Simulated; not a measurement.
## Geometry relaxation, with input and output: Si$_{52}$O (charge +1) (part 1 of 4)

Si$_{52}$O (defect cell, 53 atoms in the cell, total charge +1), computed with DFT PBE, scalar-relativistic, plane waves, PAW, spin-polarised.

The structure derives from an entry of the Crystallography Open Database. Figures and captions count atoms from 1; the log counts them from 0 in places.

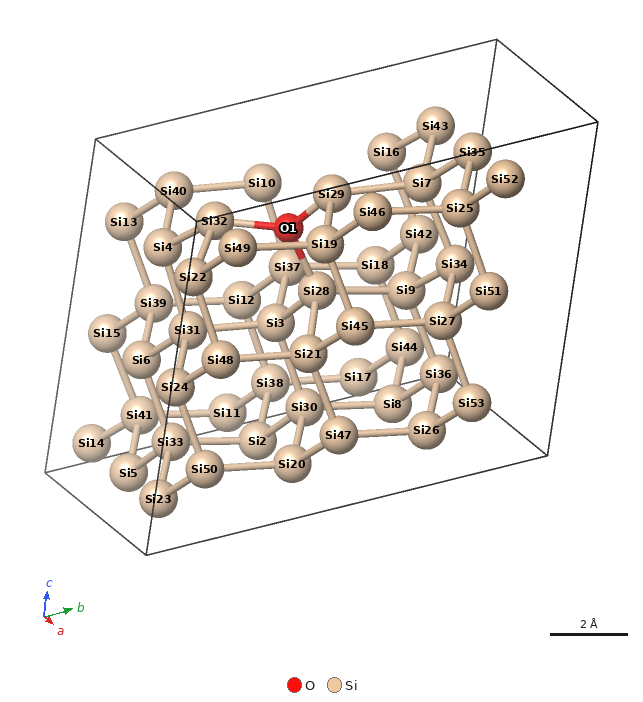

Figure 1. The starting structure (ball-and-stick view of the cell of the calculation, seen slightly off an axis; atoms are numbered from 1 in the order of the input). Near neighbours in the crystal (not all of them lie inside the picture): O has 3 Si at 1.95 to 1.99 Å; Si has 4 Si at 2.36 to 2.46 Å; Si has 3 Si at 2.37 to 2.38 Å; Si has 1 O at 1.95 to 1.99 Å and 3 Si at 2.36 to 2.46 Å.

### Input file
```yaml
crystal:
  lattice:
    - [8.2045149731, 0.0, -8.2045149731]
    - [0.0, 8.2045149731, -8.2045149731]
    - [8.2045149731, 8.2045149731, 0.0]
  atoms:
    - { symbol: O, position: [0.4750680868, 0.3951448997, 0.7326879722], spin: 0.25 }
    - { symbol: Si, position: [0.4146523776, 0.4158193969, 0.0749694374] }
    - { symbol: Si, position: [0.4147312693, 0.416184955, 0.4275141791] }
    - { symbol: Si, position: [0.4147072761, 0.0947015146, 0.7494453477] }
    - { symbol: Si, position: [0.4146076625, 0.0946584941, 0.0750343815] }
    - { symbol: Si, position: [0.4174814775, 0.082832453, 0.4168007352] }
    - { symbol: Si, position: [0.4147699921, 0.7410570495, 0.7495410688] }
    - { symbol: Si, position: [0.4128410579, 0.7515293395, 0.0842953777] }
    - { symbol: Si, position: [0.414753498, 0.7415675069, 0.4275088812] }
    - { symbol: Si, position: [0.076358078, 0.426634693, 0.7598748349] }
    - { symbol: Si, position: [0.0759872556, 0.4262781363, 0.0715030348] }
    - { symbol: Si, position: [0.0883521337, 0.4158632305, 0.4147951864] }
    - { symbol: Si, position: [0.0883646803, 0.0809346991, 0.7496499093] }
    - { symbol: Si, position: [0.0823271664, 0.0849482606, 0.0831321903] }
    - { symbol: Si, position: [0.0883143074, 0.0809311235, 0.4148457958] }
    - { symbol: Si, position: [0.0764920761, 0.7368235673, 0.7599809107] }
    - { symbol: Si, position: [0.0823303625, 0.7496136561, 0.0831507241] }
    - { symbol: Si, position: [0.0823018344, 0.749752804, 0.4181914309] }
    - { symbol: Si, position: [0.7531288828, 0.4135822478, 0.7473263091] }
    - { symbol: Si, position: [0.7427474037, 0.4182212458, 0.0861719486] }
    - { symbol: Si, position: [0.7533572467, 0.4134795948, 0.4196857513] }
    - { symbol: Si, position: [0.7530913979, 0.085873436, 0.7473810689] }
    - { symbol: Si, position: [0.7500538182, 0.0834706938, 0.0830448354] }
    - { symbol: Si, position: [0.7500622412, 0.0835352408, 0.4169361634] }
    - { symbol: Si, position: [0.7426408968, 0.75285025, 0.7517217235] }
    - { symbol: Si, position: [0.7427235437, 0.7529203608, 0.086153267] }
    - { symbol: Si, position: [0.750085016, 0.7494555809, 0.4169481815] }
    - { symbol: Si, position: [0.5055046816, 0.4844291197, 0.5263433492], spin: 0.25 }
    - { symbol: Si, position: [0.5041585963, 0.4856526633, 0.8160017753], spin: 0.25 }
    - { symbol: Si, position: [0.4935279797, 0.5014999651, 0.168911931] }
    - { symbol: Si, position: [0.4997555901, 0.1670513278, 0.5004342737] }
    - { symbol: Si, position: [0.5013916848, 0.1937633665, 0.8211873501], spin: 0.25 }
    - { symbol: Si, position: [0.4997686658, 0.1668081223, 0.1666976841] }
    - { symbol: Si, position: [0.4997662185, 0.8326801753, 0.5005076029] }
    - { symbol: Si, position: [0.4933703384, 0.8362518273, 0.8342730901] }
    - { symbol: Si, position: [0.4934855453, 0.8362773252, 0.1689276476] }
    - { symbol: Si, position: [0.1643595868, 0.5000856807, 0.5085690115] }
    - { symbol: Si, position: [0.1642965822, 0.4999008775, 0.1608787838] }
    - { symbol: Si, position: [0.1683151585, 0.1659284493, 0.4997706643] }
    - { symbol: Si, position: [0.164366562, 0.1751569038, 0.8334018667] }
    - { symbol: Si, position: [0.1642601772, 0.1749196937, 0.1609576057] }
    - { symbol: Si, position: [0.1643676743, 0.8269067309, 0.508640737] }
    - { symbol: Si, position: [0.1644119705, 0.82691586, 0.8334337662] }
    - { symbol: Si, position: [0.1633656858, 0.83448143, 0.1677190687] }
    - { symbol: Si, position: [0.8392387145, 0.4990165013, 0.4977668174] }
    - { symbol: Si, position: [0.8270254827, 0.502978549, 0.8362560736] }
    - { symbol: Si, position: [0.8265264255, 0.5030787463, 0.1673789147] }
    - { symbol: Si, position: [0.8391940332, 0.1639730369, 0.4977990881] }
    - { symbol: Si, position: [0.8392260877, 0.1640505292, 0.8326200669] }
    - { symbol: Si, position: [0.8319613294, 0.167926328, 0.166814216] }
    - { symbol: Si, position: [0.8318969179, 0.8333638764, 0.5013996777] }
    - { symbol: Si, position: [0.8272021579, 0.8336687483, 0.8362281116] }
    - { symbol: Si, position: [0.8319556801, 0.8333290554, 0.1668135459] }
  host:
    lattice:
      - [0.0, 2.7348383244, 2.7348383244]
      - [2.7348383244, 0.0, 2.7348383244]
      - [2.7348383244, 2.7348383244, 0.0]
    atoms:
      - { symbol: Si, position: [0.75, 0.75, 0.75] }
      - { symbol: Si, position: [0.5, 0.5, 0.5] }
total_charge: 1
basis:
  ecutwfc: 420
  xc_grid: 2
kpoints:
  mp_grid: { grid: [2, 2, 2], shift: [0.0, 0.0, 0.0] }
hamiltonian:
  xc: pbe
scf:
  occupations: { method: gaussian, width: 0.01 }
output:
  forces: true
  stress: false
  eigenvalues: true
  populations: true
  charged_corrections:
    defect_position: [0.41666667, 0.41666667, 0.75]
    epsilon: [[12.9813, 0.0, 0.0], [0.0, 12.9813, 0.0], [0.0, 0.0, 12.9813]]
  write_density: true
  write_potential: true
  elf: true
  volumetric_format: npy
magnetization:
  spin_polarized: true
relax:
  adjacent_minimum: "off"
  f_tol: 0.025
  max_steps: 60
```

Command:
```bash
dft run input.yaml --threads 8 --pin off --max-ram 22528MiB --backend cpu --events-out ev --progress --plain --runs-dir out
```

### Output
```
Engine: dft, aarch64-unknown-linux-gnu
Pseudopotentials: kind: paw
Pseudopotential: O, paw, valence charge 6, recommended cutoff 420 eV (normal), O.paw
Pseudopotential: Si, paw, valence charge 4, recommended cutoff 420 eV (normal), Si.paw
Functional definition: PBE
  parameter kappa = 0.804
  parameter beta = 0.06672455060314922
  exchange = pbe_x(kappa = kappa, mu = beta*pi^2/3)
  correlation = pbe_c(beta = beta)
Crystal: 53 atoms, lattice volume = 1104.559 Å³
Basis set: ecut = 420 eV, 21595 PW (Γ), exchange–correlation on 160×160×160 points (8 copies of the dense FFT grid, shifted against one another)
Bands: 160, of which v1, the nominal top of the filled ones, is band 107 counted from 1 (106 counted from 0)
Symmetry: 1 space group operations
Space group: P1 (ITA 1), of the structure as read, at distance tolerance 1.0e-4 Å
Magnetic group: BNS 1.1 (UNI 1), of the structure as read, at distance tolerance 1.0e-4 Å
k-points: 8
Non-local potential: O, projectors of the file, l = 0: 2, l = 1: 2, l = 2: 1
Non-local potential: Si, projectors of the file, l = 0: 2, l = 1: 2, l = 2: 2
PAW form: soft (Blöchl's): semilocal exchange-correlation on the pseudo side does not see the compensation charge
PAW one-centre angular grid: O, 110 points (default); XC on 64 Gauss nodes
PAW one-centre angular grid: Si, 110 points (default); XC on 64 Gauss nodes
Initial density: superposition of atomic densities (chi_scale 0.1, normalization cell, long waves kept (reshape's long-wave potential 0.61 eV rms))
Starting moments: Σ|m| = 1 μB on 4 of 53 sites
Initial wavefunctions: pseudopotential atomic-orbital guess
Functional: x = pbe(κ = 0.804, μ = 0.2195149727645171), c = pbe(β = 0.06672455060314922)
SCF iter   1: F=—  HF=-33648.187342 eV  |F-HF|=—  |Δ(HF+E_count)|=         —  Δρ=3.97e-2 (↑3.97e-2 ↓3.64e-2)  dr2=1.50e2  dr2_m=5.45e-2  M=0.021 μB ∫|m|=0.255 μB  β_m=0.30  ethr=3.10e-3  ⟨swp⟩=6.1  Hψ=11840  notcnv=0  defer=436
preconditioner: auto → Resta (q_TF=auto, 2.074 Å⁻¹)  ε∞=5.3  [insulator: Δε(μ)=0.022 eV  Ē_g=7.857 eV  σ=0.010 eV  W_gap=0.87  n_scr=168 (ndim 8)  ℏωp=16.3 eV  f_vac=0.000  D(μ)=7.25/eV (n_scr^D=26)  ε∞_Penn≈5.3]
spin=Collinear: Resta preconditioning applied to the charge; magnetization (m = ρ↑ − ρ↓) channel mixes plain (no charge-response kernel on spin).
SCF iter   2: F=—  HF=-33635.932066 eV  |F-HF|=—  |Δ(HF+E_count)|=    1.23e1  Δρ=2.27e-2 (↑2.12e-2 ↓2.27e-2)  dr2=2.23e1  dr2_m=3.40e-2  M=0.184 μB ∫|m|=0.284 μB  β_m=0.30  ethr=3.10e-3  ⟨swp⟩=4.9  Hψ=7407  notcnv=0  defer=738
preconditioner: auto → Kerker (q_TF=auto, 2.074 Å⁻¹)  [metal: Δε(μ)=0.006 eV  Ē_g=7.863 eV  σ=0.010 eV  W_gap=0.34  n_scr=168 (ndim 8)  ℏωp=16.2 eV  f_vac=0.000  D(μ)=25.02/eV (n_scr^D=168)]
spin=Collinear: Kerker preconditioning applied to the charge; magnetization (m = ρ↑ − ρ↓) channel mixes plain (no charge-response kernel on spin).
SCF iter   3: F=—  HF=-33633.170744 eV  |F-HF|=—  |Δ(HF+E_count)|=    2.76e0  Δρ=1.40e-2 (↑1.37e-2 ↓1.40e-2)  dr2=1.14e1  dr2_m=1.72e-2  M=0.243 μB ∫|m|=0.315 μB  β_m=0.30  ethr=3.10e-3  ⟨swp⟩=2.8  Hψ=4802  notcnv=0  defer=729
SCF iter   4: F=—  HF=-33631.090502 eV  |F-HF|=—  |Δ(HF+E_count)|=    2.08e0  Δρ=8.13e-3 (↑8.13e-3 ↓6.97e-3)  dr2=2.48e0  dr2_m=8.22e-3  M=0.250 μB ∫|m|=0.305 μB  β_m=0.30  ethr=3.10e-3  ⟨swp⟩=3.7  Hψ=4220  notcnv=0  defer=735
SCF iter   5: F=—  HF=-33630.741415 eV  |F-HF|=—  |Δ(HF+E_count)|=   3.49e-1  Δρ=3.18e-3 (↑2.10e-3 ↓3.18e-3)  dr2=6.65e-1  dr2_m=5.65e-3  M=0.000 μB ∫|m|=0.127 μB  β_m=0.30  ethr=1.16e-3  ⟨swp⟩=4.2  Hψ=4847  notcnv=0  defer=735
SCF iter   6: F=—  HF=-33630.709307 eV  |F-HF|=—  |Δ(HF+E_count)|=   3.21e-2  Δρ=1.73e-3 (↑1.12e-3 ↓1.73e-3)  dr2=1.39e-1  dr2_m=3.00e-3  M=0.237 μB ∫|m|=0.258 μB  β_m=0.30  ethr=3.12e-4  ⟨swp⟩=3.4  Hψ=3041  notcnv=0  defer=732
SCF iter   7: F=—  HF=-33630.734004 eV  |F-HF|=—  |Δ(HF+E_count)|=   2.47e-2  Δρ=8.00e-4 (↑7.21e-4 ↓8.00e-4)  dr2=3.94e-2  dr2_m=1.99e-3  M=0.390 μB ∫|m|=0.400 μB  β_m=0.30  ethr=6.54e-5  ⟨swp⟩=3.0  Hψ=3762  notcnv=0  defer=732
SCF iter   8: F=—  HF=-33630.745631 eV  |F-HF|=—  |Δ(HF+E_count)|=   1.16e-2  Δρ=6.93e-4 (↑4.83e-4 ↓6.93e-4)  dr2=3.64e-2  dr2_m=1.34e-3  M=0.133 μB ∫|m|=0.165 μB  β_m=0.30  ethr=1.85e-5  ⟨swp⟩=3.4  Hψ=3512  notcnv=0  defer=732
SCF iter   9: F=—  HF=-33630.745566 eV  |F-HF|=—  |Δ(HF+E_count)|=   6.45e-5  Δρ=4.12e-4 (↑4.12e-4 ↓2.61e-4)  dr2=7.35e-3  dr2_m=5.97e-4  M=0.259 μB ∫|m|=0.271 μB  β_m=1.00  ethr=1.71e-5  ⟨swp⟩=2.9  Hψ=2196  notcnv=0  defer=732
SCF iter  10: F=—  HF=-33630.746761 eV  |F-HF|=—  |Δ(HF+E_count)|=   1.19e-3  Δρ=1.60e-4 (↑1.60e-4 ↓1.53e-4)  dr2=9.49e-4  dr2_m=1.68e-4  M=0.367 μB ∫|m|=0.375 μB  β_m=0.30  ethr=3.45e-6  ⟨swp⟩=2.4  Hψ=3899  notcnv=0  defer=732
SCF iter  11: F=—  HF=-33630.747181 eV  |F-HF|=—  |Δ(HF+E_count)|=   4.20e-4  Δρ=1.42e-4 (↑1.31e-4 ↓1.42e-4)  dr2=6.56e-4  dr2_m=1.20e-4  M=0.386 μB ∫|m|=0.395 μB  β_m=0.30  ethr=4.46e-7  ⟨swp⟩=2.9  Hψ=3812  notcnv=0  defer=732
Mixer restart at iter 11: flushing history
spin-set hold released at iteration 11 (site moments contracting): the magnetisation degrees of freedom join the quasi-Newton model from the next iteration; the mixer history was flushed
SCF iter  12: F=—  HF=-33630.747309 eV  |F-HF|=—  |Δ(HF+E_count)|=   1.28e-4  Δρ=1.29e-4 (↑1.05e-4 ↓1.29e-4)  dr2=4.14e-4  dr2_m=1.20e-4  M=0.414 μB ∫|m|=0.424 μB  β_m=0.59  ethr=3.08e-7  ⟨swp⟩=2.0  Hψ=3332  notcnv=0  defer=732
SCF iter  13: F=—  HF=-33630.747581 eV  |F-HF|=—  |Δ(HF+E_count)|=   2.72e-4  Δρ=1.09e-4 (↑7.79e-5 ↓1.09e-4)  dr2=4.86e-4  dr2_m=7.55e-5  M=0.446 μB ∫|m|=0.458 μB  β_m=0.65  ethr=1.94e-7  ⟨swp⟩=2.5  Hψ=3170  notcnv=0  defer=732
SCF iter  14: F=—  HF=-33630.747817 eV  |F-HF|=—  |Δ(HF+E_count)|=   2.36e-4  Δρ=4.49e-5 (↑4.49e-5 ↓4.36e-5)  dr2=1.56e-4  dr2_m=5.12e-6  M=0.476 μB ∫|m|=0.495 μB  β_m=0.67  ethr=1.94e-7  ⟨swp⟩=2.4  Hψ=3492  notcnv=0  defer=732
SCF iter  15: F=—  HF=-33630.747820 eV  |F-HF|=—  |Δ(HF+E_count)|=   3.13e-6  Δρ=1.71e-5 (↑1.21e-5 ↓1.71e-5)  dr2=3.82e-5  dr2_m=1.02e-6  M=0.480 μB ∫|m|=0.501 μB  β_m=0.83  ethr=7.31e-8  ⟨swp⟩=2.0  Hψ=3511  notcnv=0  defer=732
SCF iter  16: F=—  HF=-33630.747824 eV  |F-HF|=—  |Δ(HF+E_count)|=   4.12e-6  Δρ=1.05e-5 (↑6.93e-6 ↓1.05e-5)  dr2=4.83e-6  dr2_m=4.88e-7  M=0.481 μB ∫|m|=0.504 μB  β_m=0.92  ethr=7.34e-9  ⟨swp⟩=23.8  Hψ=28795  notcnv=0
SCF iter  17: F=—  HF=-33630.747826 eV  |F-HF|=—  |Δ(HF+E_count)|=   2.36e-6  Δρ=7.67e-6 (↑2.86e-6 ↓7.67e-6)  dr2=3.30e-6  dr2_m=2.10e-7  M=0.480 μB ∫|m|=0.502 μB  β_m=0.96  ethr=2.27e-9  ⟨swp⟩=11.9  Hψ=18775  notcnv=0
SCF iter  18: F=—  HF=-33630.747827 eV  |F-HF|=—  |Δ(HF+E_count)|=   5.18e-7  Δρ=2.78e-6 (↑2.12e-6 ↓2.78e-6)  dr2=3.50e-7  dr2_m=3.54e-8  M=0.480 μB ∫|m|=0.501 μB  β_m=0.98  ethr=1.55e-9  ⟨swp⟩=11.2  Hψ=18391  notcnv=0
SCF iter  19: F=-33630.747827 eV  HF=-33630.747827 eV  |F-HF|=2.21e-7  |Δ(HF+E_count)|=   2.26e-7  Δρ=2.62e-6 (↑5.39e-7 ↓2.62e-6)  dr2=3.39e-7  dr2_m=2.14e-8  M=0.480 μB ∫|m|=0.501 μB  ethr=1.64e-10  ⟨swp⟩=10.2  Hψ=14726  notcnv=0
SCF 1 converged in 19 iterations: F = -33630.747827 eV  dr2 = 3.39e-7
  greatest PAW one-centre occupation: 0.865 electrons in one spin orbital (limit 2), on the O atom at site 0 (counted from 0), in its partial waves of l = 0
relax step   1: F+E_penalty+E_count = -33630.74782682 eV  Δ(F+E_penalty+E_count) = +0.000e0 eV  max|allowed force component| = 2.918e-1 eV/Å  Δτ_max = 0.0000 Å  (19 SCF iters, dr2 threshold 1.56e-5 eV, accepted)
Initial density: handed on by an earlier stage of this run
Starting moments: Σ|m| = 1 μB on 4 of 53 sites; this step starts from the density that it was given
Initial wavefunctions: those handed on with the density
iter 1 solved again at ethr=1.04e-5 eV; its pass at ethr=3.10e-3 eV (dr2=2.22e-2 eV) is discarded
SCF iter   1: F=—  HF=-33630.777976 eV  |F-HF|=—  |Δ(HF+E_count)|=         —  Δρ=6.75e-4 (↑6.75e-4 ↓6.39e-4)  dr2=2.32e-2  dr2_m=2.28e-4  M=0.370 μB ∫|m|=0.403 μB  β_m=0.30  ethr=1.04e-5  ⟨swp⟩=2.9  Hψ=7430  notcnv=0  defer=732
preconditioner: auto → Resta (q_TF=auto, 2.074 Å⁻¹)  ε∞=5.4  [insulator: Δε(μ)=0.048 eV  Ē_g=7.718 eV  σ=0.010 eV  W_gap=0.55  n_scr=168 (ndim 8)  ℏωp=16.2 eV  f_vac=0.000  D(μ)=20.49/eV (n_scr^D=112)  ε∞_Penn≈5.4]
spin=Collinear: Resta preconditioning applied to the charge; magnetization (m = ρ↑ − ρ↓) channel mixes plain (no charge-response kernel on spin).
SCF iter   2: F=—  HF=-33630.775852 eV  |F-HF|=—  |Δ(HF+E_count)|=   2.12e-3  Δρ=4.52e-4 (↑4.52e-4 ↓4.13e-4)  dr2=5.23e-3  dr2_m=1.90e-4  M=0.477 μB ∫|m|=0.499 μB  β_m=0.42  ethr=1.04e-5  ⟨swp⟩=2.1  Hψ=1955  notcnv=0  defer=732
SCF iter   3: F=—  HF=-33630.775837 eV  |F-HF|=—  |Δ(HF+E_count)|=   1.53e-5  Δρ=2.30e-4 (↑2.30e-4 ↓2.22e-4)  dr2=1.51e-3  dr2_m=7.37e-5  M=0.487 μB ∫|m|=0.511 μB  β_m=0.62  ethr=2.45e-6  ⟨swp⟩=2.2  Hψ=3057  notcnv=0  defer=732
SCF iter   4: F=—  HF=-33630.775942 eV  |F-HF|=—  |Δ(HF+E_count)|=   1.05e-4  Δρ=4.38e-5 (↑3.45e-5 ↓4.38e-5)  dr2=5.85e-5  dr2_m=6.36e-6  M=0.494 μB ∫|m|=0.521 μB  β_m=0.72  ethr=7.07e-7  ⟨swp⟩=2.0  Hψ=3547  notcnv=0  defer=732
SCF iter   5: F=—  HF=-33630.775972 eV  |F-HF|=—  |Δ(HF+E_count)|=   2.95e-5  Δρ=2.50e-5 (↑2.46e-5 ↓2.50e-5)  dr2=2.07e-5  dr2_m=1.58e-6  M=0.494 μB ∫|m|=0.521 μB  β_m=0.69  ethr=2.75e-8  ⟨swp⟩=2.1  Hψ=3534  notcnv=0  defer=732
SCF iter   6: F=—  HF=-33630.775977 eV  |F-HF|=—  |Δ(HF+E_count)|=   5.27e-6  Δρ=1.34e-5 (↑1.34e-5 ↓1.30e-5)  dr2=5.92e-6  dr2_m=5.93e-7  M=0.494 μB ∫|m|=0.522 μB  β_m=0.68  ethr=9.74e-9  ⟨swp⟩=2.0  Hψ=3530  notcnv=0  defer=732
iter 7 did not close the SCF: its close was put off for a magnetic moment that had not settled (scf_convergence_deferred on its scf_iter line)
SCF iter   7: F=-33630.775981 eV  HF=-33630.775980 eV  |F-HF|=7.69e-7  |Δ(HF+E_count)|=   2.56e-6  Δρ=4.94e-6 (↑4.94e-6 ↓4.88e-6)  dr2=5.37e-7  dr2_m=1.86e-7  M=0.494 μB ∫|m|=0.522 μB  β_m=0.84  ethr=2.50e-9  ⟨swp⟩=18.1  Hψ=22957  notcnv=0
iter 8 did not close the SCF: its close was put off for a magnetic moment that had not settled (scf_convergence_deferred on its scf_iter line)
SCF iter   8: F=-33630.775981 eV  HF=-33630.775981 eV  |F-HF|=4.67e-8  |Δ(HF+E_count)|=   1.34e-6  Δρ=1.78e-6 (↑1.78e-6 ↓1.46e-6)  dr2=7.33e-8  dr2_m=2.02e-8  M=0.493 μB ∫|m|=0.522 μB  β_m=0.89  ethr=2.52e-10  ⟨swp⟩=6.8  Hψ=14884  notcnv=0
SCF iter   9: F=-33630.775981 eV  HF=-33630.775981 eV  |F-HF|=4.99e-9  |Δ(HF+E_count)|=   1.33e-7  Δρ=5.26e-7 (↑5.08e-7 ↓5.26e-7)  dr2=6.70e-9  dr2_m=2.20e-9  M=0.493 μB ∫|m|=0.522 μB  ethr=3.44e-11  ⟨swp⟩=7.0  Hψ=15319  notcnv=0
SCF 2 converged in 9 iterations: F = -33630.775981 eV  dr2 = 6.70e-9
[... from here on the iterations of each SCF are left out, up to the last one ...]
relax step   2: F+E_penalty+E_count = -33630.77598121 eV  Δ(F+E_penalty+E_count) = -2.815e-2 eV  max|allowed force component| = 6.545e-2 eV/Å  Δτ_max = 0.0390 Å  (9 SCF iters, dr2 threshold 5.32e-6 eV, accepted)
[... from here on the SCF iterations and repeated set-up lines of each step are left out, up to the last step ...]
SCF 3 converged in 17 iterations: F = -33630.780989 eV  dr2 = 1.54e-9
relax step   3: F+E_penalty+E_count = -33630.78098877 eV  Δ(F+E_penalty+E_count) = -5.008e-3 eV  max|allowed force component| = 4.995e-2 eV/Å  Δτ_max = 0.0502 Å  (17 SCF iters, accepted)
SCF 4 converged in 13 iterations: F = -33630.783253 eV  dr2 = 8.59e-10
```

The PBE relaxation behind this (53 atoms in its input) took 5.8 min of wall time on 8 threads of Arm Neoverse V2, with a peak memory of 8 GiB. The machine was shared with other jobs. The program was a development build.
